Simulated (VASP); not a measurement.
# KMnF3: cell size against the level of theory, part 3 of 3

How close do the usual functionals, with and without dispersion, come to the cell of KMnF3? The start is a cell from a database of measured crystal structures.

VASP 6.6.1, plane waves and PAW; the level of theory is named at each step.

Still holding for the runs below: The cell holds one magnetic atom, so no antiferromagnetic order fits into it.

So far. Step 3 (Relaxation with LDA): It ends at 13.79 Å³/atom, -6.2 % from the start, with 0.01 GPa left. The conventional cell has a = 4.100 Å. Step 4 (Relaxation with PBE): It ends at 15.38 Å³/atom, +4.6 % from the start, with 0.00 GPa left. The conventional cell has a = 4.253 Å.

**5. Relaxation with r2SCAN**

This step: r2SCAN, spin-polarised from a ferromagnetic start (one magnetic atom a cell); plane waves and PAW (K_sv, Mn_pv, F) (VASP 6.6.1).

r2SCAN adds the kinetic-energy density, costs more than a GGA and is run with LASPH.

File INCAR:

```
SYSTEM = KMnF3
PREC = Accurate
ENCUT = 560
EDIFF = 1E-06
NELM = 100
ISMEAR = -1
SIGMA = 0.05
LREAL = .FALSE.
ALGO = Normal
METAGGA = R2SCAN
LASPH = .TRUE.
NBANDS = 33
ISPIN = 2
MAGMOM = 0 4 0 0 0
LMAXMIX = 4
LORBIT = 11
LWAVE = .FALSE.
LCHARG = .FALSE.
KPAR = 2
IBRION = 2
NSW = 60
ISIF = 3
EDIFFG = -0.01
```

File POSCAR:

```
KMnF3
1.0
    4.1893000000      0.0000000000      0.0000000000
    0.0000000000      4.1893000000      0.0000000000
    0.0000000000      0.0000000000      4.1893000000
K Mn F
1 1 3
Direct
    0.5000000000      0.5000000000      0.5000000000
    0.0000000000      0.0000000000      0.0000000000
    0.5000000000      0.0000000000      0.0000000000
    0.0000000000      0.5000000000      0.0000000000
    0.0000000000      0.0000000000      0.5000000000
```

File KPOINTS:

```
Automatic mesh
0
Gamma
5 5 5
0 0 0
```

Potentials, in the order of the species: K_sv, Mn_pv and F (PBE family, release 64).

On the command line:

```console
$ mpirun -np 2 vasp_std
```

The program printed:

```text
[banner, memory and clock lines left out]
running    2 mpi-ranks, on    1 nodes
[...]
[... a notice as in an earlier step ...]

 LDA part: xc-table for (None), standard interpolation
 POSCAR, INCAR and KPOINTS ok, starting setup
[...]
entering main loop
       N       E                     dE             d eps       ncg     rms          rms(c)
DAV:   1     0.459721106568E+03    0.45972E+03   -0.24183E+04  1320   0.145E+03
DAV:   2    -0.207563378903E+02   -0.48048E+03   -0.45481E+03  1445   0.438E+02
DAV:   3    -0.572137623245E+02   -0.36457E+02   -0.35974E+02  1616   0.125E+02
DAV:   4    -0.589233640845E+02   -0.17096E+01   -0.16899E+01  2009   0.188E+01
[...]
DAV:  16    -0.451055190004E+02   -0.17761E-05   -0.13075E-07   884   0.287E-03    0.214E-03
DAV:  17    -0.451055166737E+02    0.23268E-05   -0.13167E-07   749   0.247E-03    0.642E-04
DAV:  18    -0.451055162333E+02    0.44040E-06   -0.12965E-08   719   0.854E-04
   1 F= -.45105516E+02 E0= -.45105516E+02  d E =-.451055E+02  mag=     5.0000
[...]
N       E                     dE             d eps       ncg     rms          rms(c)
DAV:   1    -0.451067411348E+02   -0.12245E-02   -0.23852E-02  1393   0.131E+00    0.288E-01
DAV:   2    -0.451055859078E+02    0.11552E-02   -0.30388E-03  1477   0.383E-01    0.155E-01
DAV:   3    -0.451056539243E+02   -0.68017E-04   -0.29486E-04  1479   0.143E-01    0.650E-02
DAV:   4    -0.451056229460E+02    0.30978E-04   -0.36466E-05  1712   0.342E-02    0.405E-02
DAV:   5    -0.451056071258E+02    0.15820E-04   -0.71930E-06  1971   0.177E-02    0.161E-02
DAV:   6    -0.451056011869E+02    0.59389E-05   -0.66313E-07  1173   0.637E-03    0.644E-03
DAV:   7    -0.451055994314E+02    0.17555E-05   -0.30063E-07   766   0.371E-03    0.136E-03
DAV:   8    -0.451056002127E+02   -0.78129E-06   -0.11566E-07   683   0.206E-03
   2 F= -.45105600E+02 E0= -.45105600E+02  d E =-.839794E-04  mag=     5.0000
 trial-energy change:   -0.000084  1 .order   -0.000048   -0.000090   -0.000007
 step:   1.0231(harm=  1.0843)  dis= 0.00000  next Energy=   -45.105600 (dE=-0.841E-04)
 reached required accuracy - stopping structural energy minimisation
```

The job ended after 54 s (2 MPI ranks of Intel Xeon 6975P-C (Granite Rapids), shared host; peak memory 0.46 GiB; 98 s of CPU time).

OUTCAR, selected parts (step 5):

```text
  Total       -0.0043251     -0.0043251     -0.0043251     -0.0000000     -0.0000000      0.0000000
  in kB       -0.0944019     -0.0944019     -0.0944019     -0.0000000     -0.0000000      0.0000000
  external PRESSURE =      -0.0944019 kB  Pullay stress =       0.0000000 kB

 POSITION                                       TOTAL-FORCE (eV/Angst)
 -----------------------------------------------------------------------------------
      2.09353      2.09353      2.09353        -0.000000      0.000000      0.000000
      0.00000      0.00000      0.00000         0.000000      0.000000      0.000000
      2.09353     -0.00000      0.00000         0.000000      0.000000     -0.000000
     -0.00000      2.09353     -0.00000        -0.000000      0.000000      0.000000
     -0.00000      0.00000      2.09353         0.000000      0.000000      0.000000
 -----------------------------------------------------------------------------------
    total drift:                                0.000000      0.000000     -0.000000

  FREE ENERGIE OF THE ION-ELECTRON SYSTEM (eV)
  ---------------------------------------------------
  free  energy   TOTEN  =       -45.1056002127 eV

  energy  without entropy=      -45.1056002127  energy(sigma->0) =      -45.10560021

 magnetization (x)
# of ion       s       p       d       tot
------------------------------------------
    1       -0.000  -0.000   0.000  -0.001
    2        0.022   0.022   4.578   4.622
    3        0.007   0.055   0.000   0.062
    4        0.007   0.055   0.000   0.062
    5        0.007   0.055   0.000   0.062
--------------------------------------------------
tot          0.042   0.186   4.578   4.806

[... 2 parts as in an earlier step ...]

[... 2 further parts left out ...]
[key lines of the parts left out:]
E-fermi :   3.5618
```

Little changed from the start: no atom moved by 0.005 Å and no cell edge by 0.1 %.

Spin moment in the PAW sphere by atom:

```csv
atom,spin moment in the PAW sphere (μB)
K1,0.00
Mn2,4.62
F3,0.06
F4,0.06
F5,0.06
```

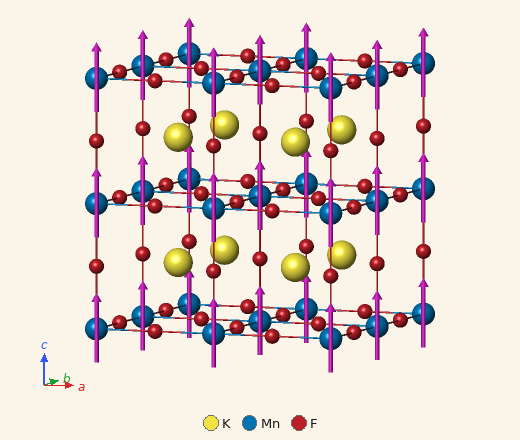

Spin moment in the PAW sphere as arrows, the longest 4.62 μB. Up and down stand for the sign. Arrows give size and sign along the axis of quantisation, drawn up and down the page. 2×2×2 cells are drawn. Some periodic images of atoms are drawn too.

It ends at 14.68 Å³/atom, -0.2 % from the start, with -0.01 GPa left. The conventional cell has a = 4.187 Å.

**6. Relaxation with PBEsol + D3(BJ)**

This step: PBEsol with D3(BJ), spin-polarised from a ferromagnetic start (one magnetic atom a cell); plane waves and PAW (K_sv, Mn_pv, F) (VASP 6.6.1).

A dispersion term adds the long-range attraction that semilocal functionals lack. D3 with Becke-Johnson damping keeps a finite attraction at short range.

Edit INCAR of step 5 so:

```diff
@@ -9,4 +9,4 @@
 ALGO = Normal
-METAGGA = R2SCAN
-LASPH = .TRUE.
+GGA = PS
+IVDW = 12
 NBANDS = 33
@@ -14,2 +14,3 @@
 MAGMOM = 0 4 0 0 0
+LASPH = .TRUE.
 LMAXMIX = 4
```

POSCAR is that of step 5.

KPOINTS is that of step 5.

On the command line:

```console
$ mpirun -np 2 vasp_std
```

The program printed:

```text
[banner, memory and clock lines left out]
running    2 mpi-ranks, on    1 nodes
[...]
[... a notice as in an earlier step ...]

 LDA part: xc-table for (Slater+PW92), standard interpolation
 POSCAR, INCAR and KPOINTS ok, starting setup
[...]
entering main loop
       N       E                     dE             d eps       ncg     rms          rms(c)
[... 15 cycles as in an earlier step ...]
   1 F= -.29801676E+02 E0= -.29801676E+02  d E =-.298017E+02  mag=     5.0000
[...]
N       E                     dE             d eps       ncg     rms          rms(c)
DAV:   1    -0.294626465869E+02   -0.22081E+00   -0.42275E+00  1532   0.170E+01    0.399E+00
DAV:   2    -0.292492310470E+02    0.21342E+00   -0.64495E-01  1466   0.557E+00    0.219E+00
DAV:   3    -0.292411671734E+02    0.80639E-02   -0.48264E-02  1522   0.184E+00    0.875E-01
DAV:   4    -0.292382884848E+02    0.28787E-02   -0.81360E-03  1770   0.417E-01    0.535E-01
[...]
DAV:   8    -0.292377716769E+02   -0.18755E-05   -0.35403E-06  1387   0.141E-02    0.959E-03
DAV:   9    -0.292377730482E+02   -0.13713E-05   -0.70012E-07   894   0.709E-03    0.462E-03
DAV:  10    -0.292377736913E+02   -0.64311E-06   -0.22540E-07   694   0.386E-03
   2 F= -.29810406E+02 E0= -.29810406E+02  d E =-.873035E-02  mag=     5.0000
 trial-energy change:   -0.008730  1 .order   -0.008675   -0.016072   -0.001278
 step:   1.0844(harm=  1.0864)  dis= 0.00000  next Energy=   -29.810460 (dE=-0.878E-02)
[...]
N       E                     dE             d eps       ncg     rms          rms(c)
DAV:   1    -0.292383265733E+02   -0.55353E-03   -0.30319E-02  1539   0.145E+00    0.338E-01
DAV:   2    -0.292368133164E+02    0.15133E-02   -0.45139E-03  1481   0.467E-01    0.189E-01
DAV:   3    -0.292367503584E+02    0.62958E-04   -0.33982E-04  1522   0.156E-01    0.762E-02
DAV:   4    -0.292367291757E+02    0.21183E-04   -0.58571E-05  1745   0.356E-02    0.478E-02
DAV:   5    -0.292367264295E+02    0.27462E-05   -0.10672E-05  2081   0.201E-02    0.203E-02
DAV:   6    -0.292367269528E+02   -0.52333E-06   -0.99539E-07  1362   0.880E-03
   3 F= -.29810457E+02 E0= -.29810457E+02  d E =-.878084E-02  mag=     5.0000
[...]
reached required accuracy - stopping structural energy minimisation
```

Wall time 25 s (2 MPI ranks); peak memory 0.46 GiB.

Parts of OUTCAR (step 6):

```text
 Edisp (eV)   -0.57263

 Edisp (eV)   -0.57373

  Total       0.00496     0.00496     0.00496    -0.00000    -0.00000     0.00000
  in kB       0.11056     0.11056     0.11056    -0.00000    -0.00000     0.00000
  external pressure =        0.11 kB  Pullay stress =        0.00 kB

 POSITION                                       TOTAL-FORCE (eV/Angst)
 -----------------------------------------------------------------------------------
      2.07832      2.07832      2.07832         0.000000     -0.000000      0.000000
      0.00000      0.00000      0.00000        -0.000000      0.000000      0.000000
      2.07832      0.00000      0.00000        -0.000000      0.000000      0.000000
      0.00000      2.07832     -0.00000        -0.000000      0.000000      0.000000
      0.00000     -0.00000      2.07832         0.000000     -0.000000      0.000000
 -----------------------------------------------------------------------------------
    total drift:                                0.000000      0.000000     -0.000000

  FREE ENERGIE OF THE ION-ELECTRON SYSTEM (eV)
  ---------------------------------------------------
  free  energy   TOTEN  =       -29.8104567968 eV

  energy  without entropy=      -29.8104565141  energy(sigma->0) =      -29.81045666

 magnetization (x)
# of ion       s       p       d       tot
------------------------------------------
    1       -0.000   0.000   0.000   0.000
    2        0.027   0.027   4.505   4.558
    3        0.007   0.062   0.000   0.069
    4        0.007   0.062   0.000   0.069
    5        0.007   0.062   0.000   0.069
--------------------------------------------------
tot          0.047   0.214   4.505   4.767

[... 2 parts as in an earlier step ...]

[... 2 further parts left out ...]
[key lines of the parts left out:]
E-fermi :   3.8754
```

It ends at 14.36 Å³/atom, -2.3 % from the start, with 0.01 GPa left. The conventional cell has a = 4.157 Å. Against plain PBEsol, the dispersion term moves a by -0.6 %.

**7. The cells as a table**

This step: relaxed cells at several levels; plane waves and PAW (VASP 6.6.1).

Derived from the runs above.

Lengths are those of the conventional cell; cost is the wall time of each run, as given at its step, times its ranks, without the set-up around it. Results by level, by row:

```
          level  volume (Å³/atom)  change from the start (%)  a (Å)  largest site moment (μB)  cost (core minutes)
         PBEsol             14.64                       -0.5  4.183                     4.562                  0.7
            LDA             13.79                       -6.2    4.1                     4.521                0.767
            PBE             15.38                        4.6  4.253                     4.579                 1.07
         r2SCAN             14.68                       -0.2  4.187                     4.622                  1.8
PBEsol + D3(BJ)             14.36                       -2.3  4.157                     4.558                0.833
```

**8. What came out**

```
volume, PBEsol          : 14.64 Å³/atom
volume, LDA             : 13.79 Å³/atom
volume, PBE             : 15.38 Å³/atom
volume, r2SCAN          : 14.68 Å³/atom
volume, PBEsol + D3(BJ) : 14.36 Å³/atom
```

For KMnF3 the levels give volumes between 13.79 Å³/atom (LDA) and 15.38 Å³/atom (PBE), a spread of 11.6 %, while the cost of the finished runs spans a factor of 2.6. Against the volume of the start, a cell from experiment, r2SCAN comes nearest (-0.2 %) and LDA lies farthest (-6.2 %); thermal expansion is in that cell alone. Within 2 % of it: PBEsol and r2SCAN. The costs hold the number of ionic steps as well as the price of the functional. Adding D3(BJ) to PBEsol changes the volume by -1.9 % (a by -0.6 %). Within 0.02 Å all end in space group Pm-3m; the runs can't lower the symmetry of the start. Only the typed magnetic starts were tried, so the magnetic ground state may differ and with it the other results. Each is a single relaxation on the plane waves of the start cell, so larger changes of volume carry a basis-set error that was not tested here. Zero-point and thermal expansion are not included.

[Lines on the potential files, build, host, timing and source positions are cut from VASP's logs without a mark.]

[Logs are printed without paths, hosts, clocks, repeated set-up lines and the standing remarks that a program may print on its own settings, such as how far it seeks lower states.]

[Hosts, paths, dates, database ids (printed as entryN), source tags and the programs' standing remarks are cut or masked in the printed files.]

[A measured line is paired with the nearest computed mode of its activity, which favours agreement.]

[In band tables of VASP the shares of atoms and orbitals are scaled to a sum of 1 inside the atoms' spheres.]
